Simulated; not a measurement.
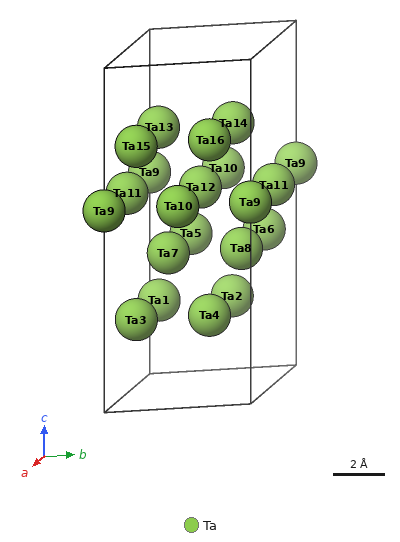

Figure 1. The structure as given in the input (spheres-only view of the cell of the calculation, with the vacuum cut short, seen slightly off an axis; atoms are numbered from 1 in the order of the input). An atom can appear more than once, as a periodic image.

Run report: Ta, single-point calculation

- system: Ta (slab, 16 atoms in the cell)
- method: DFT PBEsol, scalar-relativistic, plane waves, PAW, no spin polarisation

The structure derives from an entry of the Crystallography Open Database. It belongs to a series of runs on one base structure; here: the slab alone at its places under the adsorbate. Figures and captions count atoms from 1; the log counts them from 0 in places.

Input:
```yaml
crystal:
  lattice:
    - [5.96798124, 0.0, 0.0]
    - [-2.98399062, 5.16842336, 0.0]
    - [0.0, 0.0, 26.6692544623]
  atoms:
    - { symbol: Ta, position: [0.3333333333, 0.1666666667, 0.3187190708] }
    - { symbol: Ta, position: [0.3333333334, 0.6666666669, 0.3187190708] }
    - { symbol: Ta, position: [0.8333333331, 0.1666666667, 0.3187190708] }
    - { symbol: Ta, position: [0.8333333333, 0.6666666669, 0.3187190708] }
    - { symbol: Ta, position: [0.1666666667, 0.3333333334, 0.4100758861] }
    - { symbol: Ta, position: [0.1666666669, 0.8333333336, 0.4100758861] }
    - { symbol: Ta, position: [0.6666666666, 0.3333333334, 0.4100758861] }
    - { symbol: Ta, position: [0.6666666667, 0.8333333336, 0.4100758861] }
    - { symbol: Ta, position: [-0.0011406944, -0.0022813888, 0.4998708775] }
    - { symbol: Ta, position: [-0.0011406942, 0.5011406945, 0.4998708775] }
    - { symbol: Ta, position: [0.4999999998, 0.0, 0.4970071976] }
    - { symbol: Ta, position: [0.5022813888, 0.5011406945, 0.4998708775] }
    - { symbol: Ta, position: [0.3363391716, 0.1636608284, 0.5874770421] }
    - { symbol: Ta, position: [0.3363391718, 0.6726783435, 0.5874770421] }
    - { symbol: Ta, position: [0.8273216565, 0.1636608284, 0.5874770421] }
    - { symbol: Ta, position: [0.8333333333, 0.6666666669, 0.5911134022] }
basis:
  ecutwfc: 420.0
  fft_grid_basis: typed
kpoints:
  mp_grid: { grid: [6, 6, 1] }
hamiltonian:
  xc: pbesol
  pseudopotentials: { kind: paw }
scf:
  occupations: { method: gaussian, width: 0.1 }
output:
  forces: true
  eigenvalues: true
  write_density: true
  volumetric_format: npy
efield:
  axis: 3
  dipole_correction: true
  ramp_width: 0.04
```

Machine: 4 threads of Intel Xeon @ 2.50GHz (Skylake/Cascade Lake), 16 GiB of memory available, shared host.

Run as:
```bash
dft run input.yaml --threads 4 --pin off --max-ram 8847MiB --backend cpu --events-out ev --progress --plain --runs-dir out
```

Output:
```
Engine: dft, x86_64-unknown-linux-gnu
Pseudopotentials: kind: paw
Pseudopotential: Ta, paw, valence charge 13, recommended cutoff 420 eV (normal), Ta.paw
Functional definition: PBEsol
  exchange = pbesol_x
  correlation = pbesol_c
Crystal: 16 atoms, lattice volume = 822.615 Å³
Basis set: ecut = 420 eV, 16037 PW (Γ), exchange–correlation on 80×80×360 points (8 copies of the dense FFT grid, shifted against one another)
Bands: 125, of which v1, the nominal top of the filled ones, is band 104 counted from 1 (103 counted from 0)
Symmetry: 6 space group operations
Space group: P3m1 (ITA 156), of the structure as read, at distance tolerance 9.4e-5 Å
k-points: 7 of 36 (time reversal used)
Non-local potential: Ta, projectors of the file, l = 0: 3, l = 1: 2, l = 2: 2, l = 3: 1
PAW form: soft (Blöchl's): semilocal exchange-correlation on the pseudo side does not see the compensation charge
PAW frozen core: Ta, regenerated for the run's functional, and the local potential with it (the file was generated under x = pbe(κ = 0.804, μ = 0.2195149727645171), c = pbe(β = 0.06672455060314922))
PAW one-centre angular grid: Ta, 590 points (default); XC on 64 Gauss nodes
Initial density: superposition of atomic densities (neutral atoms: chi_scale 0, normalization atom), corrected by the library's trained network
Initial wavefunctions: pseudopotential atomic-orbital guess
Functional: x = pbesol(κ = 0.804, μ = 0.12345679012345678), c = pbesol(β = 0.046)
SCF iter   1: F=—  HF=-156889.379317 eV  |F-HF|=—  |Δ(HF+E_count)|=         —  Δρ=3.59e-3  dr2=8.24e-1  ethr=1.77e-3  p=0.005 e·Å  D=1.19e-3 V/Å  ΔV_dip=-0.03 eV  dr2_dipole=2.41e-2  V_vac-E_F(+/−)=5.02/5.05 eV  ⟨swp⟩=10.4  Hψ=4325  notcnv=0
efield: sawtooth ramp at fractional position 0.9349 (placed from the atoms, in the widest stretch of the axis that holds none; the zero of the levels goes with the place), width 0.0400; the density the first Hamiltonian is built on has a dipole p = 0.005 e·Å; the dipole correction subtracts the counter field D = 1.19e-3 V/Å, which shifts the + side's vacuum level by -0.03 eV against the − side's; the planar-averaged density in the ramp window peaks in size at 9.4e-6 e/Å³
preconditioner: auto → LDOS  [metal: Δε(μ)=0.021 eV  Ē_g=3.271 eV  σ=0.100 eV  W_gap=0.12  n_scr=138 (ndim 8)  ℏωp=11.6 eV  f_vac=0.566  D(μ)=30.07/eV (n_scr^D=254)  β→1.0]
SCF iter   2: F=—  HF=-156889.333241 eV  |F-HF|=—  |Δ(HF+E_count)|=   4.61e-2  Δρ=1.86e-3  dr2=8.08e-2  ethr=3.96e-4  p=0.011 e·Å  D=2.34e-3 V/Å  ΔV_dip=-0.06 eV  dr2_dipole=4.16e-4  V_vac-E_F(+/−)=4.77/4.83 eV  ⟨swp⟩=2.1  Hψ=1161  notcnv=0  defer=35
SCF iter   3: F=—  HF=-156889.330678 eV  |F-HF|=—  |Δ(HF+E_count)|=   2.56e-3  Δρ=3.69e-4  dr2=3.33e-3  ethr=3.88e-5  p=0.011 e·Å  D=2.37e-3 V/Å  ΔV_dip=-0.06 eV  dr2_dipole=4.97e-6  V_vac-E_F(+/−)=4.75/4.81 eV  ⟨swp⟩=2.0  Hψ=1079  notcnv=0  defer=35
SCF iter   4: F=—  HF=-156889.330637 eV  |F-HF|=—  |Δ(HF+E_count)|=   4.09e-5  Δρ=1.53e-4  dr2=8.12e-4  ethr=1.60e-6  p=0.011 e·Å  D=2.50e-3 V/Å  ΔV_dip=-0.07 eV  dr2_dipole=3.35e-7  V_vac-E_F(+/−)=4.70/4.77 eV  ⟨swp⟩=3.1  Hψ=1250  notcnv=0  defer=35
SCF iter   5: F=—  HF=-156889.330648 eV  |F-HF|=—  |Δ(HF+E_count)|=   1.03e-5  Δρ=7.38e-5  dr2=1.35e-4  ethr=3.90e-7  p=0.012 e·Å  D=2.53e-3 V/Å  ΔV_dip=-0.07 eV  dr2_dipole=2.35e-7  V_vac-E_F(+/−)=4.69/4.75 eV  ⟨swp⟩=2.4  Hψ=1338  notcnv=0  defer=35
SCF iter   6: F=—  HF=-156889.330647 eV  |F-HF|=—  |Δ(HF+E_count)|=   7.97e-7  Δρ=1.89e-5  dr2=3.71e-6  ethr=6.48e-8  p=0.011 e·Å  D=2.53e-3 V/Å  ΔV_dip=-0.07 eV  dr2_dipole=2.46e-7  V_vac-E_F(+/−)=4.68/4.75 eV  ⟨swp⟩=2.6  Hψ=1411  notcnv=0  defer=35
SCF iter   7: F=—  HF=-156889.330898 eV  |F-HF|=—  |Δ(HF+E_count)|=   2.51e-4  Δρ=7.69e-6  dr2=7.70e-7  ethr=1.78e-9  p=0.011 e·Å  D=2.53e-3 V/Å  ΔV_dip=-0.07 eV  dr2_dipole=1.77e-9  V_vac-E_F(+/−)=4.68/4.75 eV  ⟨swp⟩=2.6  Hψ=1423  notcnv=0  defer=28
SCF iter   8: F=-156889.330899 eV  HF=-156889.330899 eV  |F-HF|=7.20e-8  |Δ(HF+E_count)|=   4.79e-7  Δρ=3.03e-6  dr2=8.52e-8  ethr=4.81e-11  p=0.011 e·Å  D=2.52e-3 V/Å  ΔV_dip=-0.07 eV  dr2_dipole=6.60e-9  V_vac-E_F(+/−)=4.68/4.75 eV  ⟨swp⟩=17.3  Hψ=4688  notcnv=0
SCF 1 converged in 8 iterations: F = -156889.330899 eV  dr2 = 8.52e-8
  greatest PAW one-centre occupation: 1.000 electrons in one spin orbital (limit 2), on the Ta atom at site 10 (counted from 0), in its partial waves of l = 0
SCF converged after 8 iterations
Free energy (F): -156889.330899 eV
Harris-Foulkes:  -156889.330899 eV  (|F-HF|=7.20e-8)
Internal energy: -156889.180320 eV  (E = F + TS)
E sigma→0 (E₀):  -156889.255609 eV
Entropy (-TS):   -0.150579 eV (-9.411 meV/atom)
Fermi energy:    3.705513 eV
Dipole field:    D = 0.002572 V/Å  (p = 0.011694 e·Å, saw-weighted, corrected)
Work function:   Φ+ = 4.6776 eV   Φ− = 4.7462 eV
Levels:          The Fermi level and band energies are counted from a zero that moves with the ramp; work functions are not
--- Per-component energies (eV) ---
  E_band       = -4851.242066
  E_kinetic    = 5816.395602
  E_local      = -245703.343609  (includes V_loc(G=0)·N_el)
  E_nonlocal   = 271.532700
  E_hartree    = 119912.808762
  E_xc         = -3448.645990
  E_vxc        = -3230.641108  (∫ρ·V_xc dr)
  E_paw        = -132352.779063  (= ΣΔE_a)
  E_vpaw       = -1830.877794  (= ΣTr[D̂ρ^β])
  E_aug_tail   = 0.002370  (compensation charges beyond the density's cutoff)
  E_efield     = 0.000015  (sawtooth field / dipole correction)
  E_vefield    = 0.011906  (∫n·V_field dr)
  E_ewald      = 98611.430550
  E_core_change = 3.418344  (= ΣΔE_core)
  E_smearing   = -0.150579  (= −TS)
  E_closure    = 0.000000  (closes the sum)
  Σ components = -156889.330899   (vs F -156889.330899, Δ=0.00e0)
--- Forces (eV/Å), atoms counted from 1 ---
  atom   1  Ta    -0.01696153     0.00979274     0.42830665
  atom   2  Ta     0.00000000    -0.01958549     0.42830665
  atom   3  Ta     0.01696153     0.00979274     0.42830665
  atom   4  Ta     0.00000000     0.00000000     0.38697788
  atom   5  Ta    -0.00000000     0.00000000    -0.24650718
  atom   6  Ta    -0.10057072    -0.05806453    -0.49469008
  atom   7  Ta    -0.00000000     0.11612906    -0.49469008
  atom   8  Ta     0.10057072    -0.05806453    -0.49469008
  atom   9  Ta     0.00000000     0.10407358     0.09787224
  atom  10  Ta     0.09013037    -0.05203679     0.09787224
  atom  11  Ta     0.00000000    -0.00000000     0.28903216
  atom  12  Ta    -0.09013037    -0.05203679     0.09787224
  atom  13  Ta    -0.06635932     0.03831257    -0.09490197
  atom  14  Ta    -0.00000000    -0.07662514    -0.09490197
  atom  15  Ta     0.06635932     0.03831257    -0.09490197
  atom  16  Ta    -0.00000000     0.00000000    -0.23944134
  max |Σ_I F_I| component: 1.78e-4 eV/Å
--- Band table (eV; the first three rows and the last of 7) ---
  k-point 0: bands = ["-64.0476", "-64.0429", "-63.9872", "-63.9872", "-63.9858", "-63.9855", "-63.9547", "-63.9547", "-63.9253", "-63.8759", "-63.8572", "-63.8572", "-63.8540", "-63.8331", "-63.8331", "-63.8100", "-30.9809", "-30.9781", "-30.9781", "-30.9779", "-30.9176", "-30.9157", "-30.9157", "-30.8796", "-30.8764", "-30.8764", "-30.8352", "-30.8352", "-30.8335", "-30.7813", "-30.5516", "-30.5318", "-30.5318", "-30.4906", "-30.4554", "-30.4554", "-30.4318", "-30.3361", "-30.3322", "-30.3322", "-30.3248", "-30.3248", "-30.3225", "-30.2858", "-30.2858", "-30.2848", "-30.2075", "-30.2075", "-30.1941", "-30.1457", "-30.1452", "-30.1452", "-30.1104", "-30.1073", "-30.1073", "-30.1067", "-30.1067", "-30.0882", "-30.0882", "-30.0375", "-30.0311", "-30.0311", "-29.9658", "-29.9658", "-4.1200", "-2.9042", "-1.6567", "-1.1115", "-0.6914", "-0.6857", "-0.6857", "-0.5773", "-0.5773", "-0.5773", "0.1970", "0.2219", "0.2219", "0.2613", "0.2632", "0.2632", "0.4778", "0.4790", "0.4790", "1.3508", "1.3508", "1.3675", "2.4022", "2.4022", "2.4028", "3.0488", "3.1994", "3.4893", "3.4984", "3.4984", "3.6357", "3.6638", "3.6891", "3.6891", "3.8776", "3.8776", "3.9174", "4.0266", "4.0266", "4.0377", "4.1020", "4.1020", "4.1534", "4.1534", "4.1556", "4.3526", "4.3548", "4.3548", "4.5535", "4.5535", "5.1203", "5.1203", "5.1231", "5.2348", "5.2613", "5.2613", "5.4061", "5.4524", "5.4524", "6.8467", "6.8467"]
  k-point 1: bands = ["-64.0436", "-64.0398", "-63.9908", "-63.9872", "-63.9862", "-63.9859", "-63.9575", "-63.9547", "-63.9210", "-63.8738", "-63.8617", "-63.8572", "-63.8536", "-63.8354", "-63.8331", "-63.8102", "-30.9613", "-30.9511", "-30.9503", "-30.9321", "-30.8930", "-30.8907", "-30.8851", "-30.8513", "-30.8495", "-30.8299", "-30.8108", "-30.8105", "-30.7914", "-30.7734", "-30.5711", "-30.5495", "-30.5416", "-30.4934", "-30.4637", "-30.4602", "-30.4421", "-30.3603", "-30.3575", "-30.3447", "-30.3443", "-30.3193", "-30.3090", "-30.2849", "-30.2813", "-30.2713", "-30.2488", "-30.2433", "-30.1910", "-30.1611", "-30.1414", "-30.1402", "-30.1388", "-30.1325", "-30.1280", "-30.1265", "-30.1230", "-30.1024", "-30.1003", "-30.0973", "-30.0424", "-30.0195", "-30.0098", "-29.9744", "-3.8783", "-2.6710", "-1.4112", "-0.8597", "-0.8058", "-0.5424", "-0.5244", "-0.5238", "-0.4026", "-0.3991", "0.0684", "0.3283", "0.3304", "0.4814", "0.5464", "0.5612", "0.6223", "0.6448", "0.6465", "1.4542", "1.4619", "1.4758", "2.3350", "2.3386", "2.4067", "2.9011", "3.0491", "3.3666", "3.4049", "3.4133", "3.4540", "3.5281", "3.5693", "3.5804", "3.6593", "3.7716", "3.8030", "3.8757", "3.9483", "3.9873", "3.9927", "4.0841", "4.0925", "4.1144", "4.1565", "4.2520", "4.2831", "4.5474", "4.5581", "4.6147", "4.7436", "4.7461", "4.7727", "4.9996", "5.0036", "5.0363", "5.2985", "5.4073", "5.4160", "6.4121", "6.4558"]
  k-point 2: bands = ["-64.0332", "-64.0322", "-64.0019", "-63.9873", "-63.9872", "-63.9860", "-63.9633", "-63.9547", "-63.9095", "-63.8762", "-63.8652", "-63.8573", "-63.8536", "-63.8406", "-63.8330", "-63.8107", "-30.9093", "-30.8829", "-30.8800", "-30.8401", "-30.8319", "-30.8312", "-30.8026", "-30.7873", "-30.7845", "-30.7588", "-30.7561", "-30.7545", "-30.7226", "-30.6852", "-30.5814", "-30.5788", "-30.5741", "-30.5063", "-30.4927", "-30.4858", "-30.4575", "-30.4111", "-30.4088", "-30.3774", "-30.3726", "-30.3354", "-30.3259", "-30.3071", "-30.2872", "-30.2821", "-30.2775", "-30.2722", "-30.2609", "-30.2381", "-30.2321", "-30.2025", "-30.1994", "-30.1664", "-30.1598", "-30.1379", "-30.1379", "-30.1181", "-30.1144", "-30.0906", "-30.0774", "-30.0676", "-30.0228", "-29.9984", "-3.2027", "-2.0381", "-1.3294", "-0.7619", "-0.6600", "-0.1847", "-0.1320", "-0.1205", "0.0296", "0.0425", "0.0658", "0.6404", "0.6443", "0.7423", "1.0242", "1.0574", "1.0641", "1.2313", "1.2778", "1.7342", "1.8178", "1.8199", "2.0833", "2.0965", "2.3487", "2.4239", "2.6798", "2.7605", "2.8669", "2.8921", "3.0359", "3.1198", "3.1327", "3.1673", "3.4016", "3.5194", "3.5762", "3.6287", "3.6817", "3.7457", "3.7771", "3.8002", "3.9818", "4.0222", "4.0298", "4.0755", "4.1255", "4.2263", "4.2627", "4.3057", "4.3407", "4.5713", "4.6942", "4.7244", "5.1474", "5.3064", "5.3095", "5.3646", "5.4171", "5.9044", "6.0737"]
  k-point 6: bands = ["-64.0271", "-64.0102", "-64.0100", "-64.0084", "-63.9838", "-63.9789", "-63.9751", "-63.9523", "-63.8894", "-63.8868", "-63.8740", "-63.8574", "-63.8476", "-63.8471", "-63.8323", "-63.8115", "-30.8148", "-30.8142", "-30.7923", "-30.7695", "-30.7613", "-30.7601", "-30.7517", "-30.7508", "-30.7478", "-30.6675", "-30.6578", "-30.6572", "-30.6526", "-30.6443", "-30.6350", "-30.5668", "-30.5510", "-30.5498", "-30.5434", "-30.5319", "-30.5119", "-30.4958", "-30.4828", "-30.4543", "-30.4369", "-30.4268", "-30.4210", "-30.3479", "-30.2900", "-30.2769", "-30.2748", "-30.2467", "-30.2441", "-30.2439", "-30.2374", "-30.2286", "-30.2187", "-30.1952", "-30.1894", "-30.1624", "-30.1614", "-30.1607", "-30.1375", "-30.1317", "-30.1179", "-30.0592", "-30.0505", "-30.0284", "-1.7019", "-1.6822", "-1.6625", "-0.7485", "-0.7443", "-0.7392", "0.4022", "0.4214", "0.4354", "1.0204", "1.0222", "1.0881", "1.2054", "1.2138", "1.2574", "1.4070", "1.4786", "1.8073", "1.8162", "1.8391", "1.8392", "1.8954", "1.9345", "1.9397", "2.0423", "2.0616", "2.0777", "2.1079", "2.3821", "2.4151", "2.4304", "2.6501", "2.7459", "2.8124", "2.8887", "2.8906", "2.9603", "3.0492", "3.0767", "3.4014", "3.4025", "3.4320", "3.4915", "3.5019", "3.5824", "3.5862", "4.5176", "4.5257", "4.5778", "4.6017", "4.6588", "4.6594", "5.1172", "5.1243", "5.1318", "5.1557", "5.1932", "5.3180", "5.9016", "6.0103", "6.0824"]
```

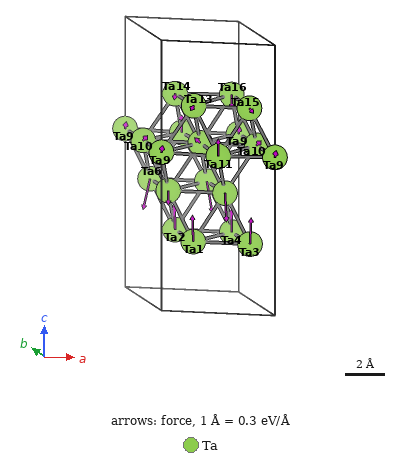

Figure 2. Forces on the atoms as pink arrows (ball-and-stick view of the cell of the calculation, with the vacuum cut short, seen slightly off an axis; atoms are numbered from 1 in the order of the input). The largest act on Ta6, Ta7, Ta8 (0.51 eV/Å); Ta1, Ta2, Ta3 (0.43 eV/Å); Ta4 (0.39 eV/Å); Ta11 (0.29 eV/Å), among others. The geometry is not a stationary point of this energy.

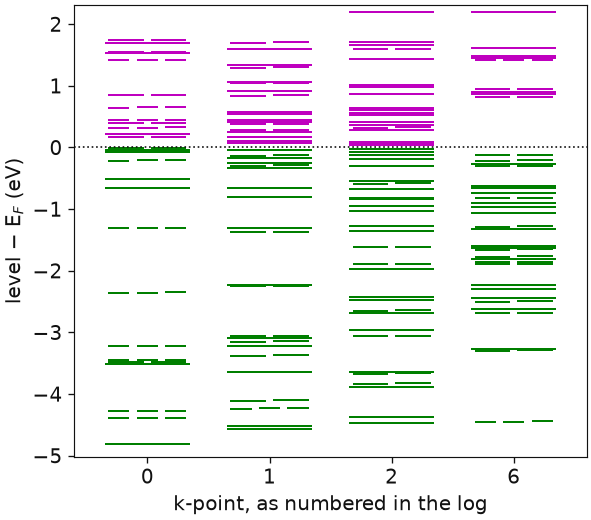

Figure 3. Kohn–Sham levels near the Fermi level (dotted) at the few k-points that the log prints; levels within 0.02 eV of each other stand side by side. The system is metallic on the full mesh.

Results in brief:

- outcome: converged
- electrons treated: 208
- free energy: −156889.3309 eV
- work function, top face: 4.68 eV
- work function, bottom face: 4.75 eV
- Fermi energy: 3.706 eV
- gap on the k-point mesh: none (metallic)
- work function (upper face): 4.68 eV
- largest force (length of the vector): 0.508 eV/Å
- wall time: 18 s (CPU time 70 s)
- peak memory: 2.1 GiB

Remarks:

Spin–orbit coupling is left out, which matters for Ta.
